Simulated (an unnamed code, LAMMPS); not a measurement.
## Liquid dimethyl carbonate at 340 K (96 atoms): a reference run and its variants

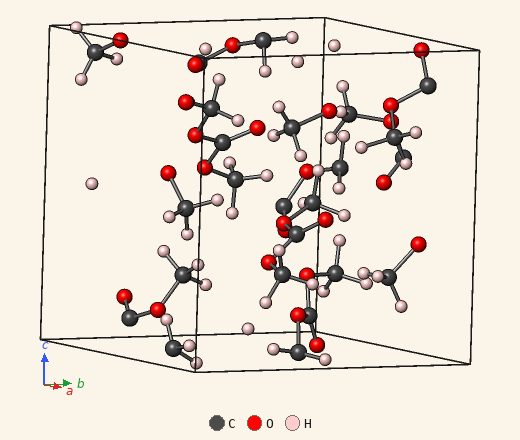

The cell (carbon dark grey, oxygen red, hydrogen pink). Bonds to atoms that aren't drawn are left out. Some periodic images of atoms are drawn too.

Density of this cell: 1.07 g/cm³. The cell holds 96 atoms: 24 C, 24 O and 48 H. Cell: a = 10.380 Å, b = 10.380 Å, c = 10.380 Å, α = 90.0°, β = 90.0°, γ = 90.0°. 8 dimethyl carbonate placed at random, at 1.07 g/cm³; overlaps pushed apart, then 10 ps at 490 K with MMFF94 bonds, angles, torsions, charges and radii (Halgren, J. Comput. Chem. 17, 490 (1996)) in harmonic and 12-6 forms. Snapshot after 20 ps at 340 K and fixed volume.

Geometry: as built.

Reference run: Kohn-Sham DFT, PBE+D4, PAW (set soft_2), plane waves (unnamed code), cutoff 420 eV, Γ point, fermi-dirac smearing of 0.05 eV.

```
r.m.s. force component                           : 0.971 eV/Å
pressure                                         : -0.1944 GPa
gap (highest filled to lowest empty level) : 5.499 eV
SCF cycles                                       : 10
time                                             : 10 s on 4 threads of Arm Neoverse V2, shared host
```

Variants, in no order:
A. functional PBE0+D4
B. own harder PAW set (930 eV)
C. functional RPBE+D4
D. cutoff 200 eV
E. cutoff 500 eV

Q: Order the variants from the smallest to the largest r.m.s. change of the forces.

E, B, C, A, D.

| variant | Δ force, r.m.s. (meV/Å) | share of r.m.s. force (%) |
| --- | --- | --- |
| E. cutoff 500 eV | 4.11 | 0.423 |
| B. own harder PAW set (930 eV) | 10.5 | 1.08 |
| C. functional RPBE+D4 | 95.7 | 9.85 |
| A. functional PBE0+D4 | 341 | 35.1 |
| D. cutoff 200 eV | 986 | 102 |

[Logs are printed without paths, hosts, clocks, repeated set-up lines and the standing remarks that a program may print on its own settings, such as how far it seeks lower states.]

[Hosts, paths, dates, database ids (printed as entryN), source tags and the programs' standing remarks are cut or masked in the printed files.]

[The MMFF94 radii named for the starting cell were scaled by 0.96; in molecules described by MMFF94, hydrogen bound to N, O or S took a small fixed 12-6 site in their place.]
